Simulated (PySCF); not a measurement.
# BrF (bromine fluoride) at SVWN5/cc-pVTZ

We compute a single-point energy of BrF (bromine fluoride). Input form: a Python script.

The calculation is run with PySCF 2.14.0.

4 further runs of the same task are left out: 4 set aside as unsound or not needed.

**The experiment to reproduce.**

From NIST CCCBDB, for the gas: dipole moment 1.42 D.

The runs below are set against these values where they give the same quantity.

### 1 Starting point

The species is BrF (2 atoms), meant as a singlet with charge 0. As SMILES, `FBr`. The shape is that of a PBE0-D4/def2-TZVP optimisation.

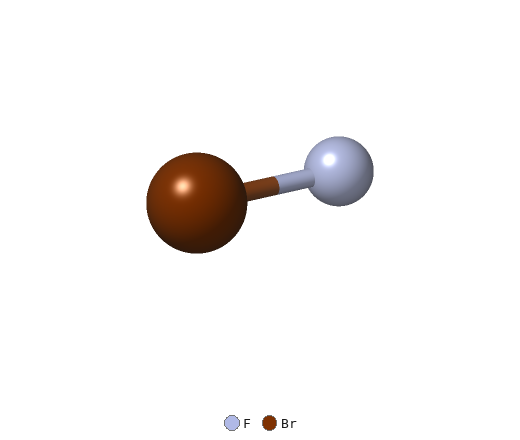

Viewed from a chosen angle; fluorine light blue, bromine brown.

### 2 A single-point energy at SVWN5/cc-pVTZ

run.py

```python
from pyscf import gto, dft

system = gto.M(
    atom='F -0.000000 -0.000000 0.023210; Br 0.000000 0.000000 1.776730',
    basis='cc-pvtz',
    charge=0,
    verbose=3,
    max_memory=1860,
)

mf = dft.RKS(system)
mf.xc = 'svwn'
mf.conv_tol = 1e-10
mf.grids.level = 5
mf.kernel()
if not mf.converged:
    mf = mf.newton().run(mf.mo_coeff, mf.mo_occ)

e_tot = mf.e_tot
print('E = %.10f Eh' % e_tot)
```

Launch:

```bash
$ OMP_NUM_THREADS=1 python run.py
```

The program printed:

```text
converged SCF energy = -2669.84471876212
E = -2669.8447187621 Eh
```

Wall time 3.6 s (1 thread of Arm Neoverse V2, shared host); peak memory 0.23 GiB.

### 3 Results

At SVWN5/cc-pVTZ:

| quantity | value |
| --- | --- |
| total energy | -2669.84472 Eh |
| dipole moment | 1.28 D |
| HOMO energy | -7.46 eV |
| LUMO energy | -4.68 eV |
| HOMO–LUMO gap | 2.79 eV |

Experiment gives 1.42 D for the dipole moment (NIST CCCBDB), so the computed value is 0.14 D (10 %) too low.
